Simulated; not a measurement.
# BP (F-43m): V_B, q = +1

Aim: the structure, spin and electronic states of V_B in BP (F-43m) with charge +1. The model is a cell of 54 host atoms with 1 B taken out.

Calculated with an electronic-structure code; plane-wave PAW DFT, r2SCAN; relaxation and single points of a defect supercell at fixed charge in a uniform background.

### Step 1. Set-up

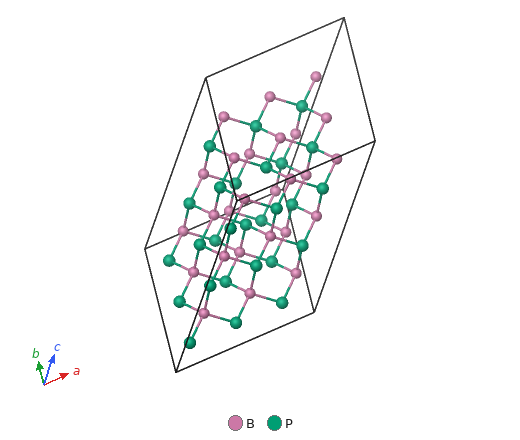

The cell as given, from a free direction (boron pink, phosphorus teal).

The cell holds 53 atoms: 26 B and 27 P. Its edges and angles: a = 9.767 Å, b = 9.767 Å, c = 9.767 Å, α = 60.0°, β = 60.0°, γ = 60.0°. It derives from BP (space group F-43m). Nearest the centre at fractional (0.667, 0.333, 0.667): P40 at 1.99 Å, P22 at 1.99 Å, P24 at 1.99 Å, P28 at 1.99 Å, B9 at 3.26 Å, B25 at 3.26 Å, B29 at 3.26 Å, B5 at 3.26 Å. The cell carries charge +1.

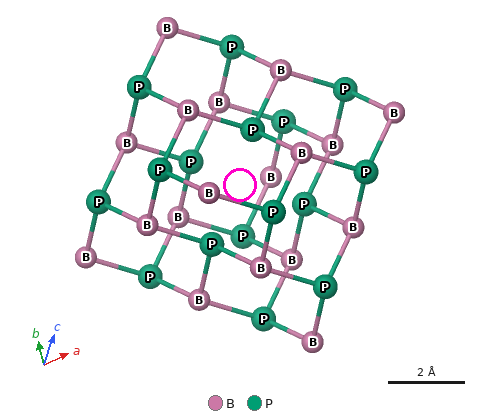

The atoms within 5 Å of the centre. A ring marks the centre wherever it is empty.

The host's dielectric constants go in as inputs: 9.31 for the electrons alone, 9.42 with the ions, computed on the host (DFPT, PBEsol, on the r2SCAN cell), and a cell off the functional's own equilibrium shifts the ionic part.

The relaxed host is scaled by +1.5 % along all axes; the dielectric constants are those of the unstrained host.

The cell's shortest repeat is 9.8 Å.

The run is spin-polarised, with the moment locked to 2 μB.

### Step 2. Geometry, r2SCAN

Random displacements of about 0.05 Å break the site symmetry at the start, so that the relaxation can reach a distorted minimum if there is one. Forces are taken on a 2×2×2 shifted mesh. The cell holds 1 electron fewer than the neutral one, with a uniform background that keeps it neutral on the whole. The moment is locked at 2 μB to get this spin state; other moments, where tried, are runs of their own.

File qp1_M2.relax/input.yaml:

```yaml
crystal:
  lattice:
    - [0.0, 6.90662457, 6.90662457]
    - [6.90662457, 0.0, 6.90662457]
    - [6.90662457, 6.90662457, 0.0]
  atoms:
    - { symbol: B, position: [0.0, 0.0, 0.0] }
    - { symbol: P, position: [0.25, 0.25, 0.25] }
    - { symbol: B, position: [0.0, 0.0, 0.33333333] }
    - { symbol: P, position: [0.25, 0.25, 0.58333333] }
    - { symbol: B, position: [0.0, 0.0, 0.66666667] }
    - { symbol: P, position: [0.25, 0.25, 0.91666667] }
    - { symbol: B, position: [0.0, 0.33333333, 0.0] }
    - { symbol: P, position: [0.25, 0.58333333, 0.25] }
    - { symbol: B, position: [0.0, 0.33333333, 0.33333333] }
    - { symbol: P, position: [0.25, 0.58333333, 0.58333333] }
    - { symbol: B, position: [0.0, 0.33333333, 0.66666667] }
    - { symbol: P, position: [0.25, 0.58333333, 0.91666667] }
    - { symbol: B, position: [0.0, 0.66666667, 0.0] }
    - { symbol: P, position: [0.25, 0.91666667, 0.25] }
    - { symbol: B, position: [0.0, 0.66666667, 0.33333333] }
    - { symbol: P, position: [0.25, 0.91666667, 0.58333333] }
    - { symbol: B, position: [0.0, 0.66666667, 0.66666667] }
    - { symbol: P, position: [0.25, 0.91666667, 0.91666667] }
    - { symbol: B, position: [0.33333333, 0.0, 0.0] }
    - { symbol: P, position: [0.58333333, 0.25, 0.25] }
    - { symbol: B, position: [0.33333333, 0.0, 0.33333333] }
    - { symbol: P, position: [0.58333333, 0.25, 0.58333333] }
    - { symbol: B, position: [0.33333333, 0.0, 0.66666667] }
    - { symbol: P, position: [0.58333333, 0.25, 0.91666667] }
    - { symbol: B, position: [0.33333333, 0.33333333, 0.0] }
    - { symbol: P, position: [0.58333333, 0.58333333, 0.25] }
    - { symbol: B, position: [0.33333333, 0.33333333, 0.33333333] }
    - { symbol: P, position: [0.58333333, 0.58333333, 0.58333333] }
    - { symbol: B, position: [0.33333333, 0.33333333, 0.66666667] }
    - { symbol: P, position: [0.58333333, 0.58333333, 0.91666667] }
    - { symbol: B, position: [0.33333333, 0.66666667, 0.0] }
    - { symbol: P, position: [0.58333333, 0.91666667, 0.25] }
    - { symbol: B, position: [0.33333333, 0.66666667, 0.33333333] }
    - { symbol: P, position: [0.58333333, 0.91666667, 0.58333333] }
    - { symbol: B, position: [0.33333333, 0.66666667, 0.66666667] }
    - { symbol: P, position: [0.58333333, 0.91666667, 0.91666667] }
    - { symbol: B, position: [0.66666667, 0.0, 0.0] }
    - { symbol: P, position: [0.91666667, 0.25, 0.25] }
    - { symbol: B, position: [0.66666667, 0.0, 0.33333333] }
    - { symbol: P, position: [0.91666667, 0.25, 0.58333333] }
    - { symbol: B, position: [0.66666667, 0.0, 0.66666667] }
    - { symbol: P, position: [0.91666667, 0.25, 0.91666667] }
    - { symbol: B, position: [0.66666667, 0.33333333, 0.0] }
    - { symbol: P, position: [0.91666667, 0.58333333, 0.25] }
    - { symbol: B, position: [0.66666667, 0.33333333, 0.33333333] }
    - { symbol: P, position: [0.91666667, 0.58333333, 0.58333333] }
    - { symbol: P, position: [0.91666667, 0.58333333, 0.91666667] }
    - { symbol: B, position: [0.66666667, 0.66666667, 0.0] }
    - { symbol: P, position: [0.91666667, 0.91666667, 0.25] }
    - { symbol: B, position: [0.66666667, 0.66666667, 0.33333333] }
    - { symbol: P, position: [0.91666667, 0.91666667, 0.58333333] }
    - { symbol: B, position: [0.66666667, 0.66666667, 0.66666667] }
    - { symbol: P, position: [0.91666667, 0.91666667, 0.91666667] }
  host:
    repeats: [3, 3, 3]
    atoms:
      - { symbol: B, position: [0.0, 0.0, 0.0] }
      - { symbol: P, position: [0.75, 0.75, 0.75] }
total_charge: 1
basis:
  ecutwfc: 500
  xc_grid: 2
hamiltonian:
  xc: r2scan
  pseudopotentials: { kind: paw, paw: { folder: soft_1 } }
kpoints:
  mp_grid: { grid: [2, 2, 2], shift: [0.5, 0.5, 0.5] }
magnetization:
  spin_polarized: true
  initial_magnetization: 2
  spin_locking: { lock_magnetization: hard }
scf:
  occupations: { method: fixed }
  max_iter: 100
output:
  forces: true
  charged_corrections:
    epsilon: 9.31
    static_epsilon: 9.42
    defect_position: [0.666667, 0.333333, 0.666667]
relax:
  f_tol: 0.02
  max_steps: 80
  random_displacement: { amplitude: 0.05, seed: 6620 }
checkpoint:
  write: "../qp1_M2.relax.run"
  compress: false
  write_wavefunctions: true
  write_every: 100000
```

Launch:

```console
> dft run input.yaml --threads 4 --pin off --max-ram 7536MiB --backend cpu --events-out ev --progress --plain --runs-dir out
```

Numbers of over 12 decimals in the logs are rounded to 6 here.

Log:

```text
[... repeated set-up lines and file paths are left out, and long positions are rounded to six places ...]
Warning: This run holds its total moment fixed (magnetization.spin_locking.lock_magnetization: hard) and mixes its density by anderson or broyden (scf.mixing.algorithm, typed or taken by auto). [...]
Engine: dft, aarch64-unknown-linux-gnu
Pseudopotentials: kind: paw
Pseudopotential: B, paw, valence charge 3, recommended cutoff 500 eV (meta_gga), soft_1/B.paw
Pseudopotential: P, paw, valence charge 5, recommended cutoff 500 eV (meta_gga), soft_1/P.paw
Functional definition: r2SCAN
  parameter k0 = 0.174
  parameter k1 = 0.065
  parameter a1 = 4.9479
  exchange = r2scan_x(k0 = k0, k1 = k1, a1 = a1)
  correlation = r2scan_c
Crystal: 53 atoms, lattice volume = 658.912 Å³
Basis set: ecut = 500 eV, 16625 PW (Γ), exchange–correlation on 144×144×144 points (8 copies of the dense FFT grid, shifted against one another)
Bands: 160, of which v1, the nominal top of the filled ones, is band 106 counted from 1 (105 counted from 0)
Symmetry: 1 space group operations
k-points: 4 of 8 (time reversal used)
Non-local potential: B, projectors of the file, l = 0: 2, l = 1: 2, l = 2: 1
Non-local potential: P, projectors of the file, l = 0: 2, l = 1: 2, l = 2: 1
PAW form: soft (Blöchl's): semilocal exchange-correlation on the pseudo side does not see the compensation charge
PAW frozen core: B, regenerated for the run's functional (the file was generated under x = pbe(κ = 0.804, μ = 0.219515), c = pbe(β = 0.066725))
PAW frozen core: P, regenerated for the run's functional (the file was generated under x = pbe(κ = 0.804, μ = 0.219515), c = pbe(β = 0.066725))
PAW one-centre angular grid: B, 302 points (default); XC on 223 of its mesh's 2233 points in the sphere
PAW one-centre angular grid: P, 302 points (default); XC on 160 Gauss nodes
Initial density: superposition of atomic densities (chi_scale 0.1, normalization cell)
Starting moments: Σ|m| = 2 μB on 53 of 53 sites
Initial wavefunctions: pseudopotential atomic-orbital guess
Functional: x = r2scan, c = r2scan; τ floored in thin density (d = 2e-4 eV/Å³)
SCF iter   1: F=—  HF=-24604.910447 eV  |F-HF|=—  |Δ(HF+E_count)|=         —  Δρ=4.01e-2 (↑3.88e-2 ↓4.01e-2)  dr2=4.60e1  dr2_τ=1.20e0  dr2_m=1.26e-1  M=2.000 μB ∫|m|=2.005 μB  β_m=1.20  ethr=3.10e-3  ⟨swp⟩=5.0  Hψ=4696  notcnv=0  defer=399
preconditioner: auto → Resta (q_TF=auto, 2.258 Å⁻¹)  ε∞=4.5  [insulator: Δε(μ)=0.117 eV  Ē_g=11.305 eV  n_scr=136 (ndim 8)  ℏωp=21.1 eV  f_vac=0.000  ε∞_Penn≈4.5]
spin=Collinear: Resta preconditioning applied to the charge; magnetization (m = ρ↑ − ρ↓) channel mixes plain (no charge-response kernel on spin).
SCF iter   2: F=—  HF=-24598.988938 eV  |F-HF|=—  |Δ(HF+E_count)|=    5.92e0  Δρ=2.71e-2 (↑2.69e-2 ↓2.71e-2)  dr2=2.00e1  dr2_τ=4.04e-2  dr2_m=2.80e-3  M=2.000 μB ∫|m|=2.100 μB  β_m=1.20  ethr=3.10e-3  ⟨swp⟩=2.6  Hψ=2002  notcnv=0  defer=411  κ⁻¹=1.0e0(r=1)
SCF iter   3: F=—  HF=-24596.250768 eV  |F-HF|=—  |Δ(HF+E_count)|=    2.74e0  Δρ=9.92e-3 (↑9.87e-3 ↓9.92e-3)  dr2=2.44e0  dr2_τ=8.76e-3  dr2_m=2.34e-3  M=2.000 μB ∫|m|=2.225 μB  β_m=1.20  ethr=3.10e-3  ⟨swp⟩=3.0  Hψ=1981  notcnv=0  defer=411  κ⁻¹=6.0e-2(r=2)
SCF iter   4: F=—  HF=-24596.199802 eV  |F-HF|=—  |Δ(HF+E_count)|=   5.10e-2  Δρ=5.43e-3 (↑5.38e-3 ↓5.43e-3)  dr2=8.47e-1  dr2_τ=2.38e-3  dr2_m=3.19e-4  M=2.000 μB ∫|m|=2.208 μB  β_m=1.20  ethr=1.15e-3  ⟨swp⟩=2.0  Hψ=921  notcnv=0  defer=412  κ⁻¹=1.1e-2(r=3)
SCF iter   5: F=—  HF=-24596.186739 eV  |F-HF|=—  |Δ(HF+E_count)|=   1.31e-2  Δρ=1.25e-3 (↑1.22e-3 ↓1.25e-3)  dr2=6.55e-2  dr2_τ=4.28e-4  dr2_m=5.44e-4  M=2.000 μB ∫|m|=2.151 μB  β_m=1.20  ethr=3.99e-4  ⟨swp⟩=3.9  Hψ=1926  notcnv=0  defer=415  κ⁻¹=3.2e-4(r=4)
SCF iter   6: F=—  HF=-24596.185967 eV  |F-HF|=—  |Δ(HF+E_count)|=   7.72e-4  Δρ=8.80e-4 (↑8.80e-4 ↓8.60e-4)  dr2=2.00e-2  dr2_τ=1.16e-4  dr2_m=2.99e-5  M=2.000 μB ∫|m|=2.168 μB  β_m=1.20  ethr=3.09e-5  ⟨swp⟩=3.4  Hψ=1318  notcnv=0  defer=416  κ⁻¹=3.1e-4(r=5)
SCF iter   7: F=—  HF=-24596.190201 eV  |F-HF|=—  |Δ(HF+E_count)|=   4.23e-3  Δρ=3.97e-4 (↑3.89e-4 ↓3.97e-4)  dr2=2.22e-3  dr2_τ=5.16e-5  dr2_m=1.61e-5  M=2.000 μB ∫|m|=2.171 μB  β_m=1.20  ethr=9.44e-6  ⟨swp⟩=3.0  Hψ=1925  notcnv=0  defer=416  κ⁻¹=3.1e-5(r=6)
SCF iter   8: F=—  HF=-24596.191027 eV  |F-HF|=—  |Δ(HF+E_count)|=   8.26e-4  Δρ=2.19e-4 (↑2.19e-4 ↓2.18e-4)  dr2=6.54e-4  dr2_τ=1.26e-5  dr2_m=3.20e-6  M=2.000 μB ∫|m|=2.167 μB  β_m=1.20  ethr=1.05e-6  ⟨swp⟩=2.5  Hψ=1888  notcnv=0  defer=416  κ⁻¹=1.3e-5(r=7)
SCF iter   9: F=—  HF=-24596.191507 eV  |F-HF|=—  |Δ(HF+E_count)|=   4.80e-4  Δρ=4.37e-5 (↑4.27e-5 ↓4.37e-5)  dr2=5.51e-5  dr2_τ=3.43e-7  dr2_m=8.70e-7  M=2.000 μB ∫|m|=2.166 μB  β_m=1.20  ethr=3.08e-7  ⟨swp⟩=3.0  Hψ=1749  notcnv=0  defer=416  κ⁻¹=1.5e-6(r=8)
SCF iter  10: F=—  HF=-24596.191521 eV  |F-HF|=—  |Δ(HF+E_count)|=   1.34e-5  Δρ=1.60e-5 (↑1.60e-5 ↓1.58e-5)  dr2=5.76e-6  dr2_τ=1.48e-7  dr2_m=1.20e-7  M=2.000 μB ∫|m|=2.166 μB  β_m=1.20  ethr=4.72e-9  ⟨swp⟩=3.4  Hψ=4351  notcnv=0  κ⁻¹=4.5e-7(r=8)
SCF iter  11: F=-24596.191519 eV  HF=-24596.191520 eV  |F-HF|=5.35e-7  |Δ(HF+E_count)|=   7.55e-7  Δρ=9.19e-6 (↑9.19e-6 ↓8.92e-6)  dr2=1.55e-6  dr2_τ=5.00e-8  dr2_m=1.27e-8  M=2.000 μB ∫|m|=2.166 μB  ethr=2.72e-9  ⟨swp⟩=4.0  Hψ=3082  notcnv=0
SCF 1 converged in 11 iterations: F = -24596.191519 eV  dr2 = 1.55e-6
  greatest PAW one-centre occupation: 0.794 electrons in one spin orbital (limit 2), on the P atom at site 21 (counted from 0), in its partial waves of l = 0
relax step   1: F+E_penalty+E_count = -24596.19151939 eV  Δ(F+E_penalty+E_count) = +0.000e0 eV  max|allowed force component| = 1.624e0 eV/Å  Δτ_max = 0.0000 Å  (11 SCF iters, dr2 threshold 1.00e-5 eV, accepted)
[... the SCF cycles and remarks between the steps are left out from here to the last step ...]
relax step   2: F+E_penalty+E_count = -24597.25941923 eV  Δ(F+E_penalty+E_count) = -1.068e0 eV  max|allowed force component| = 1.079e0 eV/Å  Δτ_max = 0.1451 Å  (7 SCF iters, dr2 threshold 1.00e-4 eV, accepted)
relax step   3: F+E_penalty+E_count = -24597.60614077 eV  Δ(F+E_penalty+E_count) = -3.467e-1 eV  max|allowed force component| = 1.065e-1 eV/Å  Δτ_max = 0.0619 Å  (6 SCF iters, dr2 threshold 7.28e-5 eV, accepted)
relax step   4: F+E_penalty+E_count = -24597.59614587 eV  Δ(F+E_penalty+E_count) = +9.995e-3 eV  max|allowed force component| = 2.111e-1 eV/Å  Δτ_max = 0.0282 Å  (8 SCF iters, dr2 threshold 7.09e-7 eV, rejected (line search))
[...]
SCF iter   4: F=—  HF=-24597.608944 eV  |F-HF|=—  |Δ(HF+E_count)|=   7.89e-6  Δρ=5.85e-5 (↑5.85e-5 ↓5.67e-5)  dr2=6.60e-5  dr2_τ=1.66e-7  dr2_m=4.04e-7  M=2.000 μB ∫|m|=2.177 μB  β_m=1.20  ethr=1.69e-7  ⟨swp⟩=2.9  Hψ=1726  notcnv=0  defer=414  κ⁻¹=1.5e-2(r=3)
SCF iter   5: F=—  HF=-24597.608745 eV  |F-HF|=—  |Δ(HF+E_count)|=   1.99e-4  Δρ=1.81e-5 (↑1.81e-5 ↓1.78e-5)  dr2=6.16e-6  dr2_τ=4.11e-8  dr2_m=1.32e-7  M=2.000 μB ∫|m|=2.177 μB  β_m=1.20  ethr=3.11e-8  ⟨swp⟩=2.1  Hψ=1593  notcnv=0  defer=414  κ⁻¹=1.8e-3(r=4)
SCF iter   6: F=—  HF=-24597.608747 eV  |F-HF|=—  |Δ(HF+E_count)|=   2.02e-6  Δρ=8.27e-6 (↑8.27e-6 ↓8.27e-6)  dr2=1.66e-6  dr2_τ=9.92e-9  dr2_m=2.11e-8  M=2.000 μB ∫|m|=2.177 μB  β_m=1.20  ethr=2.91e-9  ⟨swp⟩=2.1  Hψ=1580  notcnv=0  defer=414  κ⁻¹=6.1e-4(r=5)
SCF iter   7: F=—  HF=-24597.608747 eV  |F-HF|=—  |Δ(HF+E_count)|=   4.23e-7  Δρ=3.59e-6 (↑3.42e-6 ↓3.59e-6)  dr2=2.77e-7  dr2_τ=1.15e-9  dr2_m=4.45e-9  M=2.000 μB ∫|m|=2.177 μB  β_m=1.20  ethr=7.83e-10  ⟨swp⟩=2.0  Hψ=1614  notcnv=0  defer=414  κ⁻¹=4.2e-5(r=6)
SCF iter   8: F=—  HF=-24597.608747 eV  |F-HF|=—  |Δ(HF+E_count)|=   1.32e-7  Δρ=1.58e-6 (↑1.58e-6 ↓1.46e-6)  dr2=5.75e-8  dr2_τ=3.68e-10  dr2_m=8.74e-10  M=2.000 μB ∫|m|=2.177 μB  β_m=1.20  ethr=4.72e-11  ⟨swp⟩=5.0  Hψ=3800  notcnv=0  κ⁻¹=1.1e-5(r=7)
SCF iter   9: F=-24597.608747 eV  HF=-24597.608747 eV  |F-HF|=3.44e-9  |Δ(HF+E_count)|=   2.66e-8  Δρ=6.09e-7 (↑6.09e-7 ↓5.87e-7)  dr2=8.21e-9  dr2_τ=6.48e-11  dr2_m=2.98e-10  M=2.000 μB ∫|m|=2.177 μB  ethr=2.71e-11  ⟨swp⟩=4.0  Hψ=3164  notcnv=0
SCF 5 converged in 9 iterations: F = -24597.608747 eV  dr2 = 8.21e-9
relax step   5: F+E_penalty+E_count = -24597.60874743 eV  Δ(F+E_penalty+E_count) = -2.607e-3 eV  max|allowed force component| = 6.639e-3 eV/Å  Δτ_max = 0.0130 Å  (9 SCF iters, accepted)
NSCF: frozen V_eff on 4 k-points
the band table was solved once a step of the walk had ended and its energy, with any forces and stress, was formed, with the checks that follow a solve (8025 applications of the Hamiltonian). They found nothing against the state; [...]
iter 1 solved again at ethr=3.88e-12 eV; its pass at ethr=3.10e-3 eV (dr2=8.22e-9 eV) is discarded
SCF iter   1: F=—  HF=-24597.608747 eV  |F-HF|=—  |Δ(HF+E_count)|=         —  Δρ=6.09e-7 (↑6.09e-7 ↓5.86e-7)  dr2=8.21e-9  dr2_τ=6.48e-11  dr2_m=2.98e-10  M=2.000 μB ∫|m|=2.177 μB  β_m=1.20  ethr=3.88e-12  ⟨swp⟩=1.0  Hψ=3552  notcnv=0
SCF iter   2: F=-24597.608747 eV  HF=-24597.608747 eV  |F-HF|=2.08e-9  |Δ(HF+E_count)|=   2.84e-9  Δρ=4.39e-7 (↑4.39e-7 ↓4.27e-7)  dr2=4.75e-9  dr2_τ=2.07e-11  dr2_m=2.96e-11  M=2.000 μB ∫|m|=2.177 μB  ethr=3.87e-12  ⟨swp⟩=3.0  Hψ=2384  notcnv=0
SCF 6 converged in 2 iterations: F = -24597.608747 eV  dr2 = 4.75e-9
NSCF: frozen V_eff on 4 k-points
the band table was solved once a step of the walk had ended and its energy, with any forces and stress, was formed, with the checks that follow a solve (4916 applications of the Hamiltonian). They found nothing against the state; [...]
SCF converged after 2 iterations
Stability not checked: this state was not tested for a lower state beside it, because the mixer in use, unlike msr1, does not test its closes by its own steps (another_mixer; see scf.mixing.algorithm and scf.lower_state_search)
Magnetization: 2.0000 μB (107.0000 up, 105.0000 down)
Absolute magnetization: 2.1813 μB (∫|ρ↑−ρ↓|, with the PAW one-centre terms)
Spin contamination: 0.0378 ħ² per cell (⟨S²⟩ above its minimum at these occupations)
Per-site moments (μB) at R_I (Å): [(-3.6403773996433525e-5, 0.820320), (0.018673, 0.819346), (9.085138954475313e-5, 0.820590), [... 50 left out ...]
Free energy (F): -24597.608747 eV
Harris-Foulkes:  -24597.608747 eV  (|F-HF|=2.08e-9)
Internal energy: -24597.608747 eV  (E = F + TS)
E sigma→0 (E₀):  -24597.608747 eV
Fermi energy:    8.502773 (↑ 8.843293, ↓ 7.929300) eV
--- Per-component energies (eV) ---
  E_band       = 377.303795
  E_kinetic    = 3125.621654
  E_local      = -1822.809620  (includes V_loc(G=0)·N_el)
  E_nonlocal   = 1036.196773
  E_hartree    = 515.480196
  E_xc         = -2673.173471
  E_vxc        = -2851.708574  (∫ρ·V_xc dr)
  E_paw        = -17348.893973  (= ΣΔE_a)
  E_vpaw       = -270.566679  (= ΣTr[D̂ρ^β])
  E_aug_tail   = 0.000002  (compensation charges beyond the density's cutoff)
  E_vtau       = 129.609949  (kinetic-family band-sum trace: ∫τ·v_τ [+ j·A + Jᵃ·Aᵃ] dr)
  E_ewald      = -7427.098070
  E_core_change = -2.932238  (= ΣΔE_core)
  E_smearing   = -0.000000  (= −TS)
  E_closure    = 0.000000  (closes the sum)
  E_deformation_potential = 15.330635  (in the stress; not in F)
  Σ components = -24597.608747   (vs F -24597.608747, Δ=0.00e0)
--- Forces (eV/Å), atoms counted from 1 ---
  atom   1  B      0.00120857    -0.00085599    -0.00054639
  atom   2  P     -0.00233450     0.00477922     0.00102219
  [... 2 atoms left out ...]
  atom   5  B     -0.00420956     0.00337308     0.00283924
  [... 5 atoms left out ...]
  atom  11  B     -0.00119859    -0.00105150    -0.00058406
  [... 10 atoms left out ...]
  atom  22  P      0.00059789     0.00122889     0.00664790
  [... 1 atom left out ...]
  atom  24  P     -0.00146316     0.00252512     0.00179673
  atom  25  B     -0.00152678    -0.00388735     0.00158070
  [... 2 atoms left out ...]
  atom  28  P      0.00510545    -0.00390240    -0.00157769
  [... 8 atoms left out ...]
  atom  37  B     -0.00144609    -0.00005951     0.00049171
  [... 2 atoms left out ...]
  atom  40  P      0.00172789     0.00330925    -0.00488292
  [... 2 atoms left out ...]
  atom  43  B     -0.00041460    -0.00432159     0.00141977
  [... 8 atoms left out ...]
  atom  52  B      0.00183990    -0.00183382     0.00238465
  [... 1 atom left out ...]
  max |Σ_I F_I| component: 3.67e-3 eV/Å
--- Charged-cell corrections in eV (Makov–Payne, q = +1.000 e, ε = 9.420) ---
  F (periodic)     = -24597.608747  (uncorrected; the corrections below are reported, never added to it)
  E_corr1          = +0.253689  (monopole, q²α_M/2εL)
  F Makov-Payne    = -24597.355059  (F + E_corr1; no measured alignment; for a localised charge, not one spread in a band: unchecked)
  no potential alignment in this run, which stands beside a crystal: run the host's input off dft write-host-input, and read the two finished runs by dft place-levels (neither reads a slab, a wire or a sheet, whose cell leaves a vacuum)
--- Band table (eV; the first three rows and the last of 8) ---
  k-point 0 ↑: bands = ["-7.2825", "-6.3030", "-5.7126", "-5.7086", [... 152 left out ...] "14.5950", "14.6083", "14.6121", "14.9588"]
  k-point 1 ↑: bands = ["-6.9584", "-6.6217", "-6.2812", "-6.0125", [... 152 left out ...] "14.6537", "14.6586", "14.7093", "14.8959"]
  [... further k-points left out ...]
--- Relaxed structure (5 steps of the walk, 4 accepted, 0 SCFs on fresh bases) ---
  F+E_penalty+E_count = -24597.60874743 eV   max|allowed force component| = 6.639e-3 eV/Å
  atoms:
    - { symbol: B, position: [-5.862581524265139e-5, 4.854203757686462e-6, -0.000478] }
    - { symbol: P, position: [0.250973, 0.249278, 0.250035] }
    [... 2 atoms left out ...]
    - { symbol: B, position: [-0.002872, -0.000132, 0.667486] }
    [... 5 atoms left out ...]
    - { symbol: B, position: [-0.001204, 0.334040, 0.666916] }
    [... 10 atoms left out ...]
    - { symbol: P, position: [0.579630, 0.246192, 0.578866] }
    [... 1 atom left out ...]
    - { symbol: P, position: [0.578763, 0.245374, 0.930603] }
    - { symbol: B, position: [0.332375, 0.334136, -0.001750] }
    [... 2 atoms left out ...]
    - { symbol: P, position: [0.579332, 0.597852, 0.577762] }
    [... 8 atoms left out ...]
    - { symbol: B, position: [0.667434, -0.000942, -0.001706] }
    [... 2 atoms left out ...]
    - { symbol: P, position: [0.931447, 0.245870, 0.577696] }
    [... 2 atoms left out ...]
    - { symbol: B, position: [0.667105, 0.333740, -0.000950] }
    [... 8 atoms left out ...]
    - { symbol: B, position: [0.667362, 0.665465, 0.666908] }
    [... 1 atom left out ...]
```

The job ended after 5.7 min (4 threads of Arm Neoverse V1, shared host; peak memory 3.6 GiB).

(Continued in part 2 of 2.)

[Logs are printed without paths, hosts, clocks, repeated set-up lines and the standing remarks that a program may print on its own settings, such as how far it seeks lower states.]

[Hosts, paths, dates, database ids (printed as entryN), source tags and the programs' standing remarks are cut or masked in the printed files.]

[A defect's name tells the site on which it was built; relaxed atoms can leave that site.]

[For some hosts the program warned that the k-mesh of the response run may be too coarse for force constants and the static dielectric constant; such warnings are not shown here.]
